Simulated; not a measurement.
**Geometry relaxation of CH₇AlO₃ (part 1 of 2)**

System: CH₇AlO₃.
Method: RKS PBE0-D4/def2-TZVP.

The geometry is a transition state displaced along its imaginary mode. The reaction was set up to form Al1–O6 and H2–H5 and to break Al1–H2 and H5–O6 (atoms counted from 1 in the order of the input); sticks are drawn by distance alone. Figures and captions count atoms from 1; the log counts them from 0 in places.

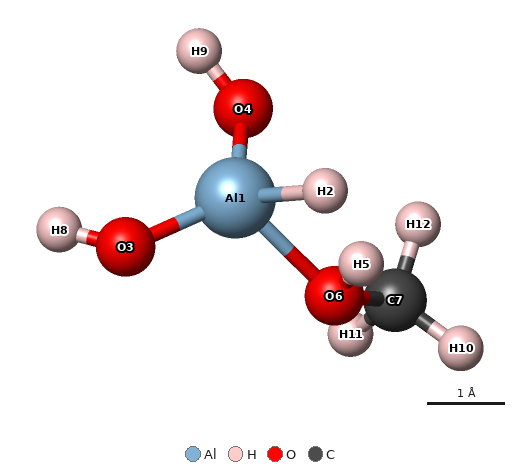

**Figure 1.** The structure as given in the input (ball-and-stick view, seen at a tilt; atoms are numbered from 1 in the order of the input). Sticks mark near contacts.

Input file
```yaml
crystal:
  periodic: [false, false, false]
  atoms:
    - {symbol: Al, position_ang: [-0.748983, -0.494006, 0.658802]}
    - {symbol: H, position_ang: [0.000844, 0.201987, 1.984910]}
    - {symbol: O, position_ang: [-1.050068, -2.142039, 0.905894]}
    - {symbol: O, position_ang: [-1.736164, 0.556569, -0.277274]}
    - {symbol: H, position_ang: [0.959931, 0.256837, 0.922302]}
    - {symbol: O, position_ang: [1.014260, -0.092441, 0.117405]}
    - {symbol: C, position_ang: [1.427310, 0.792649, -0.954557]}
    - {symbol: H, position_ang: [-1.783710, -2.627725, 0.548555]}
    - {symbol: H, position_ang: [-2.687938, 0.536915, -0.216001]}
    - {symbol: H, position_ang: [2.466769, 1.066375, -0.790415]}
    - {symbol: H, position_ang: [1.349075, 0.273563, -1.913907]}
    - {symbol: H, position_ang: [0.788675, 1.671217, -0.985714]}
basis:
  gaussian: {orbitals: def2-TZVP}
hamiltonian: {xc: pbe0, dispersion: d4}
relax: {f_tol: 0.005, max_steps: 200}
```

Launched with:
```bash
dft run in.yaml --threads 8 --pin off --events-out ev --progress --plain --max-ram 19148MiB
```

What the program printed
```
Functional definition: PBE0
  name "PBE0"
  cite "Adamo & Barone, J. Chem. Phys. 110, 6158 (1999) doi:10.1063/1.478522"
  cite "Perdew, Burke & Ernzerhof, Phys. Rev. Lett. 77, 3865 (1996) doi:10.1103/PhysRevLett.77.3865"
  parent pbe
  parameter a = 0.25
  parameter kappa = 0.804
  parameter beta = 0.06672455060314922
  exchange = (1 - a)*pbe_x(kappa = kappa, mu = beta*pi^2/3) + a*exact_x
  correlation = pbe_c(beta = beta)
1220 factors; their error is unknown
mean field evaluation 1: about -13870.8919 eV, gradient 9.0e1 eV
mean field evaluation 2: about -13850.2415 eV, gradient 1.4e2 eV
mean field evaluation 4: about -13883.8340 eV, gradient 5.7e0 eV
mean field evaluation 8: about -13883.9117 eV, gradient 4.3e-1 eV
mean field evaluation 16: about -13883.9119 eV, gradient 2.7e-5 eV
mean field -13883.91186168 eV, -510.2243500631 hartree, gradient 2.7e-5 eV, S^2 0.000000; 0 other end points of the search recorded, 0 dependent functions left out
the calculation of the forces begins
reference -13883.91189674 eV, -510.2243513515 hartree; 25, 25 occupied and 178, 178 virtual orbitals, 1220 factors
relax step   1: F+E_penalty+E_count = -13884.08150285 eV  Δ(F+E_penalty+E_count) = +0.000e0 eV  max|allowed force component| = 7.858e0 eV/Å  Δτ_max = 0.0000 Å  (28 SCF iters, accepted)
these checks for a lower state are left out or cut short: starts, cluster_reference, orbital_swaps, neighbouring_geometries, increment
1220 factors; their error is unknown
mean field -13884.49429517 eV, -510.2457540993 hartree, gradient 7.1e-6 eV, S^2 0.000000; 0 other end points of the search recorded, 0 dependent functions left out
the calculation of the forces begins
reference -13884.49433078 eV, -510.2457554080 hartree; 25, 25 occupied and 178, 178 virtual orbitals, 1220 factors
relax step   2: F+E_penalty+E_count = -13884.66322059 eV  Δ(F+E_penalty+E_count) = -5.817e-1 eV  max|allowed force component| = 8.525e-1 eV/Å  Δτ_max = 0.1950 Å  (31 SCF iters, accepted)
[... from here on the SCF iterations and repeated set-up lines of each step are left out, up to the last step ...]
relax step   3: F+E_penalty+E_count = -13884.77604120 eV  Δ(F+E_penalty+E_count) = -1.128e-1 eV  max|allowed force component| = 9.519e-1 eV/Å  Δτ_max = 0.1298 Å  (31 SCF iters, accepted)
relax step   4: F+E_penalty+E_count = -13884.84394041 eV  Δ(F+E_penalty+E_count) = -6.790e-2 eV  max|allowed force component| = 1.223e0 eV/Å  Δτ_max = 0.1477 Å  (29 SCF iters, accepted)
relax step   5: F+E_penalty+E_count = -13884.89366145 eV  Δ(F+E_penalty+E_count) = -4.972e-2 eV  max|allowed force component| = 9.463e-1 eV/Å  Δτ_max = 0.1527 Å  (29 SCF iters, accepted)
relax step   6: F+E_penalty+E_count = -13884.92890766 eV  Δ(F+E_penalty+E_count) = -3.525e-2 eV  max|allowed force component| = 5.517e-1 eV/Å  Δτ_max = 0.2000 Å  (29 SCF iters, accepted)
relax step   7: F+E_penalty+E_count = -13884.89608606 eV  Δ(F+E_penalty+E_count) = +3.282e-2 eV  max|allowed force component| = 7.932e-1 eV/Å  Δτ_max = 0.1682 Å  (30 SCF iters, rejected (line search))
relax step   8: F+E_penalty+E_count = -13884.95131192 eV  Δ(F+E_penalty+E_count) = -2.240e-2 eV  max|allowed force component| = 1.649e-1 eV/Å  Δτ_max = 0.0841 Å  (31 SCF iters, accepted)
relax step   9: F+E_penalty+E_count = -13884.95122701 eV  Δ(F+E_penalty+E_count) = +8.491e-5 eV  max|allowed force component| = 1.236e-1 eV/Å  Δτ_max = 0.1000 Å  (31 SCF iters, rejected (line search))
relax step  10: F+E_penalty+E_count = -13884.95475767 eV  Δ(F+E_penalty+E_count) = -3.446e-3 eV  max|allowed force component| = 3.206e-2 eV/Å  Δτ_max = 0.0487 Å  (30 SCF iters, accepted)
relax step  11: F+E_penalty+E_count = -13884.95561403 eV  Δ(F+E_penalty+E_count) = -8.564e-4 eV  max|allowed force component| = 5.058e-2 eV/Å  Δτ_max = 0.0419 Å  (31 SCF iters, accepted)
relax step  12: F+E_penalty+E_count = -13884.95626425 eV  Δ(F+E_penalty+E_count) = -6.502e-4 eV  max|allowed force component| = 4.860e-2 eV/Å  Δτ_max = 0.0262 Å  (31 SCF iters, accepted)
relax step  13: F+E_penalty+E_count = -13884.95737042 eV  Δ(F+E_penalty+E_count) = -1.106e-3 eV  max|allowed force component| = 7.494e-2 eV/Å  Δτ_max = 0.0952 Å  (30 SCF iters, accepted)
relax step  14: F+E_penalty+E_count = -13884.95808344 eV  Δ(F+E_penalty+E_count) = -7.130e-4 eV  max|allowed force component| = 5.876e-2 eV/Å  Δτ_max = 0.0255 Å  (31 SCF iters, accepted)
relax step  15: F+E_penalty+E_count = -13884.95874719 eV  Δ(F+E_penalty+E_count) = -6.638e-4 eV  max|allowed force component| = 2.031e-1 eV/Å  Δτ_max = 0.1611 Å  (30 SCF iters, accepted)
relax step  16: F+E_penalty+E_count = -13884.96160132 eV  Δ(F+E_penalty+E_count) = -2.854e-3 eV  max|allowed force component| = 7.821e-2 eV/Å  Δτ_max = 0.0124 Å  (32 SCF iters, accepted)
relax step  17: F+E_penalty+E_count = -13884.96266969 eV  Δ(F+E_penalty+E_count) = -1.068e-3 eV  max|allowed force component| = 6.709e-2 eV/Å  Δτ_max = 0.0660 Å  (30 SCF iters, accepted)
relax step  18: F+E_penalty+E_count = -13884.96595599 eV  Δ(F+E_penalty+E_count) = -3.286e-3 eV  max|allowed force component| = 6.189e-2 eV/Å  Δτ_max = 0.0992 Å  (30 SCF iters, accepted)
relax step  19: F+E_penalty+E_count = -13884.96143890 eV  Δ(F+E_penalty+E_count) = +4.517e-3 eV  max|allowed force component| = 4.365e-1 eV/Å  Δτ_max = 0.1962 Å  (29 SCF iters, rejected (line search))
relax step  20: F+E_penalty+E_count = -13884.96302581 eV  Δ(F+E_penalty+E_count) = +2.930e-3 eV  max|allowed force component| = 1.769e-1 eV/Å  Δτ_max = 0.0981 Å  (31 SCF iters, rejected (line search))
relax step  21: F+E_penalty+E_count = -13884.96824023 eV  Δ(F+E_penalty+E_count) = -2.284e-3 eV  max|allowed force component| = 3.617e-2 eV/Å  Δτ_max = 0.0482 Å  (30 SCF iters, accepted)
relax step  22: F+E_penalty+E_count = -13884.97179651 eV  Δ(F+E_penalty+E_count) = -3.556e-3 eV  max|allowed force component| = 1.402e-1 eV/Å  Δτ_max = 0.0978 Å  (32 SCF iters, accepted)
relax step  23: F+E_penalty+E_count = -13884.97253626 eV  Δ(F+E_penalty+E_count) = -7.398e-4 eV  max|allowed force component| = 3.421e-1 eV/Å  Δτ_max = 0.1165 Å  (31 SCF iters, accepted)
relax step  24: F+E_penalty+E_count = -13884.97832576 eV  Δ(F+E_penalty+E_count) = -5.790e-3 eV  max|allowed force component| = 1.721e-1 eV/Å  Δτ_max = 0.0343 Å  (31 SCF iters, accepted)
relax step  25: F+E_penalty+E_count = -13884.97623549 eV  Δ(F+E_penalty+E_count) = +2.090e-3 eV  max|allowed force component| = 2.947e-1 eV/Å  Δτ_max = 0.1231 Å  (31 SCF iters, rejected (line search))
relax step  26: F+E_penalty+E_count = -13884.98209627 eV  Δ(F+E_penalty+E_count) = -3.771e-3 eV  max|allowed force component| = 8.512e-2 eV/Å  Δτ_max = 0.0602 Å  (30 SCF iters, accepted)
relax step  27: F+E_penalty+E_count = -13884.98710185 eV  Δ(F+E_penalty+E_count) = -5.006e-3 eV  max|allowed force component| = 6.249e-2 eV/Å  Δτ_max = 0.1000 Å  (30 SCF iters, accepted)
relax step  28: F+E_penalty+E_count = -13884.98797060 eV  Δ(F+E_penalty+E_count) = -8.687e-4 eV  max|allowed force component| = 5.879e-1 eV/Å  Δτ_max = 0.1442 Å  (30 SCF iters, accepted)
relax step  29: F+E_penalty+E_count = -13884.99394673 eV  Δ(F+E_penalty+E_count) = -5.976e-3 eV  max|allowed force component| = 9.080e-2 eV/Å  Δτ_max = 0.0175 Å  (31 SCF iters, accepted)
relax step  30: F+E_penalty+E_count = -13884.99682735 eV  Δ(F+E_penalty+E_count) = -2.881e-3 eV  max|allowed force component| = 1.363e-1 eV/Å  Δτ_max = 0.0727 Å  (30 SCF iters, accepted)
relax step  31: F+E_penalty+E_count = -13884.99745839 eV  Δ(F+E_penalty+E_count) = -6.310e-4 eV  max|allowed force component| = 3.521e-1 eV/Å  Δτ_max = 0.1039 Å  (30 SCF iters, accepted)
relax step  32: F+E_penalty+E_count = -13884.99955805 eV  Δ(F+E_penalty+E_count) = -2.100e-3 eV  max|allowed force component| = 9.568e-2 eV/Å  Δτ_max = 0.0171 Å  (32 SCF iters, accepted)
relax step  33: F+E_penalty+E_count = -13885.00009341 eV  Δ(F+E_penalty+E_count) = -5.354e-4 eV  max|allowed force component| = 4.509e-2 eV/Å  Δτ_max = 0.0156 Å  (32 SCF iters, accepted)
relax step  34: F+E_penalty+E_count = -13885.00036053 eV  Δ(F+E_penalty+E_count) = -2.671e-4 eV  max|allowed force component| = 1.962e-2 eV/Å  Δτ_max = 0.0173 Å  (31 SCF iters, accepted)
relax step  35: F+E_penalty+E_count = -13885.00054665 eV  Δ(F+E_penalty+E_count) = -1.861e-4 eV  max|allowed force component| = 1.960e-2 eV/Å  Δτ_max = 0.0322 Å  (30 SCF iters, accepted)
relax step  36: F+E_penalty+E_count = -13885.00058951 eV  Δ(F+E_penalty+E_count) = -4.286e-5 eV  max|allowed force component| = 9.917e-3 eV/Å  Δτ_max = 0.0062 Å  (33 SCF iters, accepted)
relax step  37: F+E_penalty+E_count = -13885.00062825 eV  Δ(F+E_penalty+E_count) = -3.874e-5 eV  max|allowed force component| = 9.925e-3 eV/Å  Δτ_max = 0.0110 Å  (31 SCF iters, accepted)
relax step  38: F+E_penalty+E_count = -13885.00064324 eV  Δ(F+E_penalty+E_count) = -1.499e-5 eV  max|allowed force component| = 6.692e-3 eV/Å  Δτ_max = 0.0063 Å  (32 SCF iters, accepted)
relax step  39: F+E_penalty+E_count = -13885.00065427 eV  Δ(F+E_penalty+E_count) = -1.103e-5 eV  max|allowed force component| = 5.469e-3 eV/Å  Δτ_max = 0.0090 Å  (32 SCF iters, accepted)
relax step  40: F+E_penalty+E_count = -13885.00066749 eV  Δ(F+E_penalty+E_count) = -1.322e-5 eV  max|allowed force component| = 1.542e-2 eV/Å  Δτ_max = 0.0095 Å  (32 SCF iters, accepted)
relax step  41: F+E_penalty+E_count = -13885.00068781 eV  Δ(F+E_penalty+E_count) = -2.032e-5 eV  max|allowed force component| = 1.170e-2 eV/Å  Δτ_max = 0.0044 Å  (32 SCF iters, accepted)
relax step  42: F+E_penalty+E_count = -13885.00076355 eV  Δ(F+E_penalty+E_count) = -7.574e-5 eV  max|allowed force component| = 1.713e-2 eV/Å  Δτ_max = 0.0258 Å  (31 SCF iters, accepted)
relax step  43: F+E_penalty+E_count = -13885.00064641 eV  Δ(F+E_penalty+E_count) = +1.171e-4 eV  max|allowed force component| = 1.544e-1 eV/Å  Δτ_max = 0.0774 Å  (30 SCF iters, rejected (line search))
relax step  44: F+E_penalty+E_count = -13885.00086110 eV  Δ(F+E_penalty+E_count) = -9.755e-5 eV  max|allowed force component| = 5.644e-2 eV/Å  Δτ_max = 0.0380 Å  (30 SCF iters, accepted)
relax step  45: F+E_penalty+E_count = -13885.00094635 eV  Δ(F+E_penalty+E_count) = -8.526e-5 eV  max|allowed force component| = 9.423e-2 eV/Å  Δτ_max = 0.0323 Å  (30 SCF iters, accepted)
relax step  46: F+E_penalty+E_count = -13885.00110816 eV  Δ(F+E_penalty+E_count) = -1.618e-4 eV  max|allowed force component| = 1.157e-1 eV/Å  Δτ_max = 0.0323 Å  (30 SCF iters, accepted)
relax step  47: F+E_penalty+E_count = -13885.00129061 eV  Δ(F+E_penalty+E_count) = -1.824e-4 eV  max|allowed force component| = 2.406e-1 eV/Å  Δτ_max = 0.0809 Å  (30 SCF iters, accepted)
relax step  48: F+E_penalty+E_count = -13885.00225114 eV  Δ(F+E_penalty+E_count) = -9.605e-4 eV  max|allowed force component| = 2.005e-1 eV/Å  Δτ_max = 0.0294 Å  (31 SCF iters, accepted)
relax step  49: F+E_penalty+E_count = -13885.00605949 eV  Δ(F+E_penalty+E_count) = -3.808e-3 eV  max|allowed force component| = 1.949e-1 eV/Å  Δτ_max = 0.1326 Å  (30 SCF iters, accepted)
relax step  50: F+E_penalty+E_count = -13885.00571516 eV  Δ(F+E_penalty+E_count) = +3.443e-4 eV  max|allowed force component| = 7.154e-1 eV/Å  Δτ_max = 0.1956 Å  (29 SCF iters, rejected (line search))
relax step  51: F+E_penalty+E_count = -13885.00813656 eV  Δ(F+E_penalty+E_count) = -2.077e-3 eV  max|allowed force component| = 1.069e-1 eV/Å  Δτ_max = 0.0978 Å  (30 SCF iters, accepted)
relax step  52: F+E_penalty+E_count = -13885.01542288 eV  Δ(F+E_penalty+E_count) = -7.286e-3 eV  max|allowed force component| = 1.165e-1 eV/Å  Δτ_max = 0.0959 Å  (30 SCF iters, accepted)
relax step  53: F+E_penalty+E_count = -13885.02129485 eV  Δ(F+E_penalty+E_count) = -5.872e-3 eV  max|allowed force component| = 4.489e-1 eV/Å  Δτ_max = 0.1485 Å  (32 SCF iters, accepted)
relax step  54: F+E_penalty+E_count = -13885.02644792 eV  Δ(F+E_penalty+E_count) = -5.153e-3 eV  max|allowed force component| = 5.058e-1 eV/Å  Δτ_max = 0.0977 Å  (30 SCF iters, accepted)
relax step  55: F+E_penalty+E_count = -13885.03327520 eV  Δ(F+E_penalty+E_count) = -6.827e-3 eV  max|allowed force component| = 3.954e-1 eV/Å  Δτ_max = 0.0934 Å  (30 SCF iters, accepted)
relax step  56: F+E_penalty+E_count = -13885.03949478 eV  Δ(F+E_penalty+E_count) = -6.220e-3 eV  max|allowed force component| = 2.133e-1 eV/Å  Δτ_max = 0.1165 Å  (30 SCF iters, accepted)
relax step  57: F+E_penalty+E_count = -13885.04172264 eV  Δ(F+E_penalty+E_count) = -2.228e-3 eV  max|allowed force component| = 1.898e-1 eV/Å  Δτ_max = 0.0759 Å  (30 SCF iters, accepted)
relax step  58: F+E_penalty+E_count = -13885.04419742 eV  Δ(F+E_penalty+E_count) = -2.475e-3 eV  max|allowed force component| = 1.491e-1 eV/Å  Δτ_max = 0.0608 Å  (30 SCF iters, accepted)
relax step  59: F+E_penalty+E_count = -13885.04215383 eV  Δ(F+E_penalty+E_count) = +2.044e-3 eV  max|allowed force component| = 2.427e-1 eV/Å  Δτ_max = 0.0409 Å  (31 SCF iters, rejected (line search))
relax step  60: F+E_penalty+E_count = -13885.04574213 eV  Δ(F+E_penalty+E_count) = -1.545e-3 eV  max|allowed force component| = 4.549e-2 eV/Å  Δτ_max = 0.0204 Å  (31 SCF iters, accepted)
relax step  61: F+E_penalty+E_count = -13885.04543291 eV  Δ(F+E_penalty+E_count) = +3.092e-4 eV  max|allowed force component| = 1.077e-1 eV/Å  Δτ_max = 0.0797 Å  (30 SCF iters, rejected (line search))
relax step  62: F+E_penalty+E_count = -13885.04645905 eV  Δ(F+E_penalty+E_count) = -7.169e-4 eV  max|allowed force component| = 1.328e-2 eV/Å  Δτ_max = 0.0388 Å  (30 SCF iters, accepted)
relax step  63: F+E_penalty+E_count = -13885.04687837 eV  Δ(F+E_penalty+E_count) = -4.193e-4 eV  max|allowed force component| = 2.925e-2 eV/Å  Δτ_max = 0.0479 Å  (30 SCF iters, accepted)
relax step  64: F+E_penalty+E_count = -13885.04707707 eV  Δ(F+E_penalty+E_count) = -1.987e-4 eV  max|allowed force component| = 6.832e-2 eV/Å  Δτ_max = 0.0732 Å  (30 SCF iters, accepted)
relax step  65: F+E_penalty+E_count = -13885.04736328 eV  Δ(F+E_penalty+E_count) = -2.862e-4 eV  max|allowed force component| = 3.642e-2 eV/Å  Δτ_max = 0.0061 Å  (32 SCF iters, accepted)
relax step  66: F+E_penalty+E_count = -13885.04736154 eV  Δ(F+E_penalty+E_count) = +1.743e-6 eV  max|allowed force component| = 4.547e-2 eV/Å  Δτ_max = 0.0213 Å  (31 SCF iters, rejected (line search))
relax step  67: F+E_penalty+E_count = -13885.04751903 eV  Δ(F+E_penalty+E_count) = -1.558e-4 eV  max|allowed force component| = 3.712e-3 eV/Å  Δτ_max = 0.0103 Å  (32 SCF iters, accepted)
relax step  68: F+E_penalty+E_count = -13885.04765974 eV  Δ(F+E_penalty+E_count) = -1.407e-4 eV  max|allowed force component| = 1.353e-2 eV/Å  Δτ_max = 0.0378 Å  (30 SCF iters, accepted)
relax step  69: F+E_penalty+E_count = -13885.04774978 eV  Δ(F+E_penalty+E_count) = -9.005e-5 eV  max|allowed force component| = 2.634e-2 eV/Å  Δτ_max = 0.0350 Å  (30 SCF iters, accepted)
relax step  70: F+E_penalty+E_count = -13885.04782422 eV  Δ(F+E_penalty+E_count) = -7.444e-5 eV  max|allowed force component| = 1.737e-2 eV/Å  Δτ_max = 0.0108 Å  (32 SCF iters, accepted)
relax step  71: F+E_penalty+E_count = -13885.04789977 eV  Δ(F+E_penalty+E_count) = -7.554e-5 eV  max|allowed force component| = 1.338e-2 eV/Å  Δτ_max = 0.0275 Å  (31 SCF iters, accepted)
relax step  72: F+E_penalty+E_count = -13885.04791282 eV  Δ(F+E_penalty+E_count) = -1.305e-5 eV  max|allowed force component| = 7.722e-3 eV/Å  Δτ_max = 0.0145 Å  (31 SCF iters, accepted)
these checks for a lower state are left out or cut short: starts, cluster_reference, orbital_swaps, neighbouring_geometries, increment
1220 factors; their error is unknown
mean field -13884.87416038 eV, -510.2597138881 hartree, gradient 2.3e-5 eV, S^2 0.000000; 0 other end points of the search recorded, 0 dependent functions left out
the calculation of the forces begins
reference -13884.87419546 eV, -510.2597151773 hartree; 25, 25 occupied and 178, 178 virtual orbitals, 1220 factors
relax step  73: F+E_penalty+E_count = -13885.04793009 eV  Δ(F+E_penalty+E_count) = -1.727e-5 eV  max|allowed force component| = 3.512e-3 eV/Å  Δτ_max = 0.0020 Å  (33 SCF iters, accepted)
1220 factors; their error is unknown
mean field evaluation 544: about -13884.8742 eV, gradient 6.1e-5 eV
```

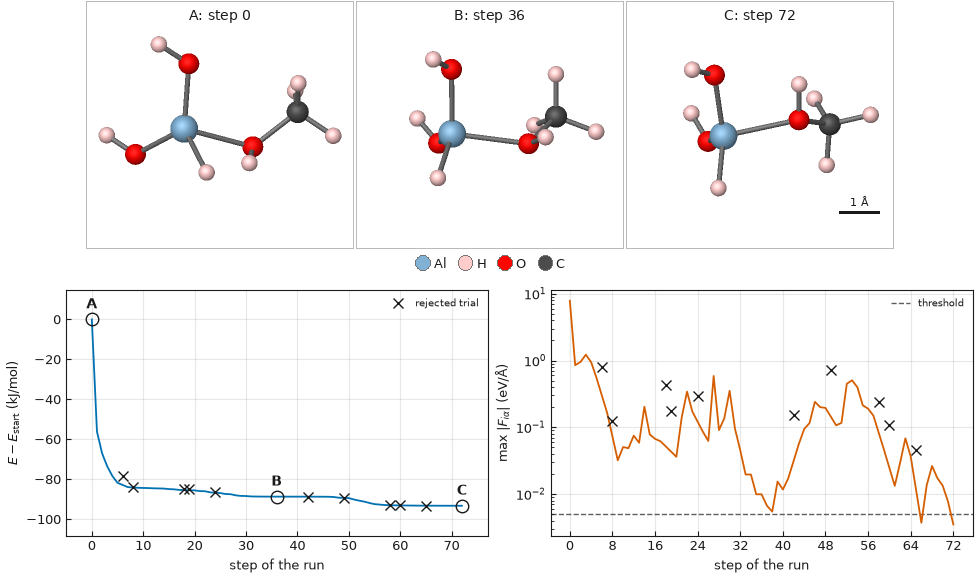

**Figure 2.** Frames of the relaxation (ball-and-stick view, seen at a tilt) above the curves, on which the letters mark them (the first geometry is step 0 here and step 1 in the log).

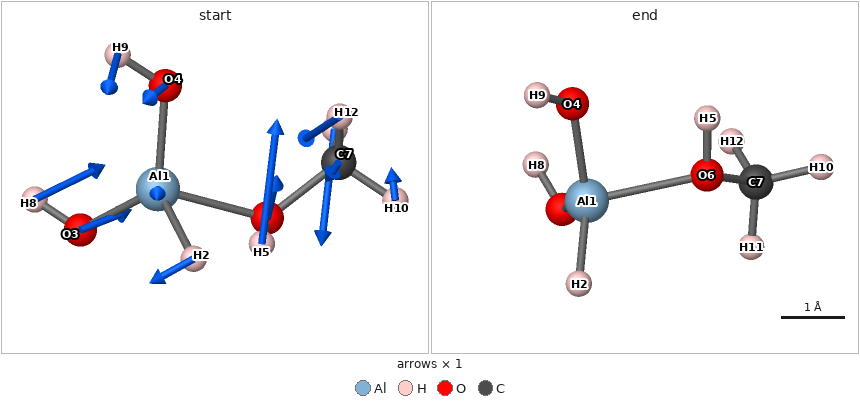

**Figure 3.** Before (left) and after (right) the relaxation, at one scale (ball-and-stick view, seen at a tilt). The blue arrows give the displacements, at true length. The atom that moves furthest after the best rigid fit is H5 (2.04 Å). By element the largest moves are H 2.04 Å, O 1.02 Å, C 0.48 Å, Al 0.33 Å. Among the contacts that change: Al1–H2 1.675 → 1.583 Å, H5–O6 0.879 → 0.968 Å, Al1–O6 1.888 → 1.965 Å, Al1–O3 1.693 → 1.718 Å. Among the angles that change: H2–Al1–O6 73.8° → 106.2°, Al1–O6–H5 76.4° → 100.4°, O4–Al1–O6 104.5° → 87.9°. The energy falls by 93.2 kJ/mol in 72 geometry steps. Largest force component: 7.9 eV/Å at the start, 0.0035 eV/Å at the end. The line search rejected the trial steps at points 6, 8, 18, 19, 24, 42, 49, 58 and more (counted from 0) and went back. (Atoms are counted from 1 in the order of the input.)

The PBE0-D4/def2-TZVP run behind this (12 atoms in its input) took 2.2 min of wall time on 8 threads of Intel Xeon Platinum 8259CL. The host was shared with other jobs. The program was a development build.
